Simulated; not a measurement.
# Single-point calculation of LiF

- system: LiF (Fm-3m, 2 atoms in the cell)
- method: DFT, PBEsol, plane waves, PAW, no spin polarisation

The structure derives from an entry of the Crystallography Open Database. Figures and captions count atoms from 1; the log counts them from 0 in places.

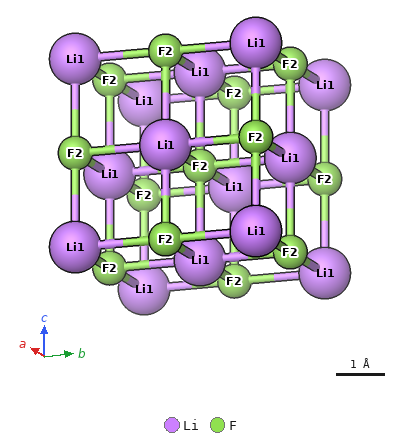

*The structure (ball-and-stick view of the cell 4 times as large as that of the calculation, set on its symmetry axes, seen at an oblique angle; atoms are numbered from 1 in the order of the input).*

Near neighbours in the crystal (not all of them lie inside the picture): Li has 6 F at 2.01 Å; F has 6 Li at 2.01 Å.

## Input
```yaml
crystal:
  lattice:
    - [0.0, 2.0140017468, 2.0140017468]
    - [2.0140017468, 0.0, 2.0140017468]
    - [2.0140017468, 2.0140017468, 0.0]
  atoms:
    - { symbol: Li, position: [0.0, 0.0, 0.0] }
    - { symbol: F, position: [0.5, 0.5, 0.5] }
basis:
  ecutwfc: 420
  ecutrho_ratio: 4
kpoints:
  mp_grid: { grid: [14, 14, 14] }
hamiltonian:
  xc: pbesol
scf:
  occupations: { method: gaussian, width: 0.05 }
output:
  forces: true
  stress: true
accuracy: high
```

Machine: 4 threads of Intel Xeon @ 2.50GHz (Skylake/Cascade Lake), 12 GiB of memory available, shared host.

Command:
```bash
dft run input.yaml --threads 4 --pin off --max-ram 9216MiB --backend cpu --events-out ev --progress --plain --runs-dir out
```

## The program's output
```
Engine: dft, x86_64-unknown-linux-gnu
Pseudopotentials: kind: paw
Pseudopotential: Li, paw, valence charge 3, recommended cutoff 420 eV (normal), Li.paw
Pseudopotential: F, paw, valence charge 7, recommended cutoff 420 eV (normal), F.paw
Functional definition: PBEsol
  exchange = pbesol_x
  correlation = pbesol_c
Crystal: 2 atoms, lattice volume = 16.338 Å³
Basis set: ecut = 420 eV, 331 PW (Γ), exchange–correlation on 48×48×48 points (8 copies of the dense FFT grid, shifted against one another)
Bands: 9, of which v1, the nominal top of the filled ones, is band 5 counted from 1 (4 counted from 0)
Symmetry: 48 space group operations
Space group: Fm-3m (ITA 225), of the structure as read, at distance tolerance 2.5e-5 Å
k-points: 104 of 2744
Non-local potential: Li, projectors of the file, l = 0: 3, l = 1: 2, l = 2: 1
Non-local potential: F, projectors of the file, l = 0: 2, l = 1: 2, l = 2: 1
PAW form: soft (Blöchl's): semilocal exchange-correlation on the pseudo side does not see the compensation charge
PAW frozen core: F, regenerated for the run's functional, and the local potential with it (the file was generated under x = pbe(κ = 0.804, μ = 0.2195149727645171), c = pbe(β = 0.06672455060314922))
PAW one-centre angular grid: Li, 110 points (default); XC on 64 Gauss nodes
PAW one-centre angular grid: F, 110 points (default); XC on 64 Gauss nodes
Initial density: superposition of atomic densities (neutral atoms: chi_scale 0, normalization atom), corrected by the library's trained network
Initial wavefunctions: pseudopotential atomic-orbital guess
Functional: x = pbesol(κ = 0.804, μ = 0.12345679012345678), c = pbesol(β = 0.046)
SCF iter   1: F=—  HF=-1006.563694 eV  |F-HF|=—  |Δ(HF+E_count)|=         —  Δρ=1.40e-2  dr2=1.94e-2  ethr=1.77e-3  ⟨swp⟩=5.4  Hψ=5728  notcnv=0
preconditioner: auto → none  [insulator: Δε(μ)=8.769 eV  Ē_g=22.373 eV  σ=0.050 eV  W_gap=1.00  n_scr=0 (ndim 8)  ℏωp=26.0 eV  f_vac=0.000  D(μ)=0.00/eV (n_scr^D=0)  ε∞_Penn≈2.3]
SCF iter   2: F=—  HF=-1006.556504 eV  |F-HF|=—  |Δ(HF+E_count)|=   7.19e-3  Δρ=4.64e-3  dr2=1.59e-3  ethr=1.94e-4  ⟨swp⟩=2.8  Hψ=2563  notcnv=0
SCF iter   3: F=—  HF=-1006.555901 eV  |F-HF|=—  |Δ(HF+E_count)|=   6.03e-4  Δρ=7.72e-4  dr2=5.56e-5  ethr=1.59e-5  ⟨swp⟩=2.5  Hψ=1557  notcnv=0
SCF iter   4: F=—  HF=-1006.555861 eV  |F-HF|=—  |Δ(HF+E_count)|=   3.98e-5  Δρ=2.23e-4  dr2=2.99e-6  ethr=5.56e-7  ⟨swp⟩=2.0  Hψ=1441  notcnv=0
SCF iter   5: F=—  HF=-1006.555860 eV  |F-HF|=—  |Δ(HF+E_count)|=   6.01e-7  Δρ=3.79e-5  dr2=1.85e-7  ethr=2.99e-8  ⟨swp⟩=2.2  Hψ=1325  notcnv=0
iter 6 met the thresholds in force, and the SCF goes on for the forces or the stress (scf.convergence.dr2_threshold)
SCF iter   6: F=-1006.555860 eV  HF=-1006.555860 eV  |F-HF|=2.34e-9  |Δ(HF+E_count)|=   2.86e-8  Δρ=5.54e-6  dr2=4.07e-9  ethr=1.00e-9  ⟨swp⟩=3.1  Hψ=2400  notcnv=0
SCF iter   7: F=—  HF=-1006.555860 eV  |F-HF|=—  |Δ(HF+E_count)|=  4.98e-10  Δρ=6.42e-7  dr2=5.30e-11  ethr=4.07e-11  ⟨swp⟩=2.5  Hψ=1307  notcnv=0
SCF iter   8: F=-1006.555860 eV  HF=-1006.555860 eV  |F-HF|=1.14e-13  |Δ(HF+E_count)|=  8.87e-12  Δρ=4.06e-8  dr2=2.06e-13  ethr=1.00e-12  ⟨swp⟩=4.6  Hψ=2881  notcnv=0
SCF 1 converged in 8 iterations: F = -1006.555860 eV  dr2 = 2.06e-13
  greatest PAW one-centre occupation: 1.000 electrons in one spin orbital (limit 2), on the Li atom at site 0 (counted from 0), in its partial waves of l = 0
```

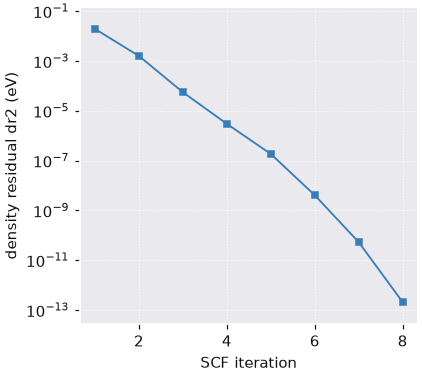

*Convergence of the self-consistent field: density residual dr2 against the SCF iteration.*

The residual falls at every step.

```
SCF converged after 8 iterations
Free energy (F): -1006.555860 eV
Harris-Foulkes:  -1006.555860 eV  (|F-HF|=1.14e-13)
Internal energy: -1006.555860 eV  (E = F + TS)
E sigma→0 (E₀):  -1006.555860 eV
Fermi energy:    5.362124 eV
--- Per-component energies (eV) ---
  E_band       = -117.172709
  E_kinetic    = 229.775937
  E_local      = -639.186406  (includes V_loc(G=0)·N_el)
  E_nonlocal   = 40.806968
  E_hartree    = 222.873748
  E_xc         = -90.281218
  E_vxc        = -116.560421  (∫ρ·V_xc dr)
  E_paw        = -213.460314  (= ΣΔE_a)
  E_vpaw       = -77.758481  (= ΣTr[D̂ρ^β])
  E_aug_tail   = 0.002184  (compensation charges beyond the density's cutoff)
  E_ewald      = -557.129203
  E_core_change = 0.042443  (= ΣΔE_core)
  E_smearing   = -0.000000  (= −TS)
  E_closure    = 0.000000  (closes the sum)
  Σ components = -1006.555860   (vs F -1006.555860, Δ=0.00e0)
--- Forces (eV/Å), atoms counted from 1 ---
  atom   1  Li    -0.00000000     0.00000000     0.00000000
  atom   2  F      0.00000000    -0.00000000    -0.00000000
  max |Σ_I F_I| component: 3.35e-29 eV/Å
--- Stress (GPa, compression-positive) ---
       -1.059232      -0.000000       0.000000
        0.000000      -1.059232      -0.000000
        0.000000       0.000000      -1.059232
  P = ⅓ Tr σ = -1.0592 GPa (-10.592 kbar)
```

## Key numbers

| quantity | value |
| --- | --- |
| outcome | converged |
| space group (tolerance 0.01 Å) | Fm-3m (225) |
| electrons treated | 10 |
| free energy | −1006.5559 eV |
| Fermi energy | 5.362 eV |
| pressure | −1.06 GPa |
| largest force (length of the vector) | under 0.001 eV/Å |
| wall time | 0.84 s (CPU time 2.3 s) |
| peak memory | 0.34 GiB |

## Remarks

Settings chosen away from the usual ones: accuracy = "high".
